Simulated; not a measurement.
# Migration path: V_H in BeH₂

An H vacancy in BeH₂ (Ibam), in a supercell of 72 atoms with charge +1. A path for an H atom between two relaxed sites was found by the nudged elastic band method with five images, the highest of which climbs to the saddle (PBEsol). Points are images; the line only guides the eye.

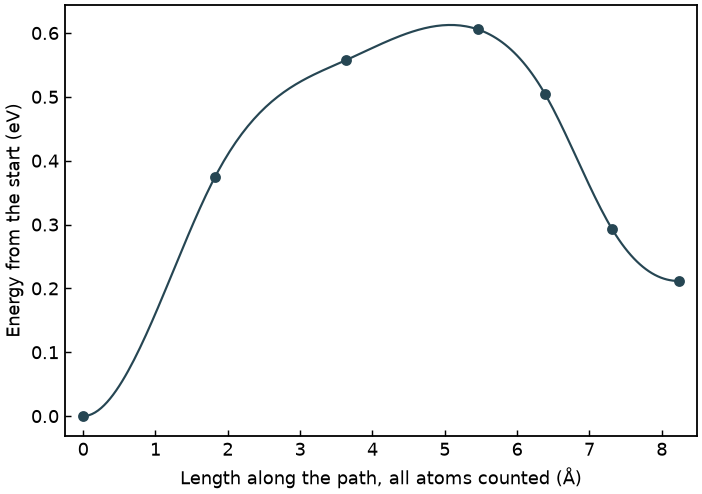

The barrier is 0.61 eV forwards and 0.39 eV back; the end lies 0.21 eV above the start. At the highest image the moving H atom is 1.43 Å from its nearest neighbour, a Be atom, against 1.44 Å at the start. With an assumed attempt frequency of 10¹³ per second, that means about 8.2 × 10⁷ hops per second at 600 K. Charged cells stand in a uniform background. Whether BeH₂ takes this structure at room conditions isn't tested here.

Values given without a source come from calculations.

Measured cost: 2.8 min on 4 threads of Arm Neoverse V2, shared host (nudged elastic band, PBEsol, Be24H47, 71 atoms, charge +1, k-mesh 1×1×1, cutoff 420 eV).
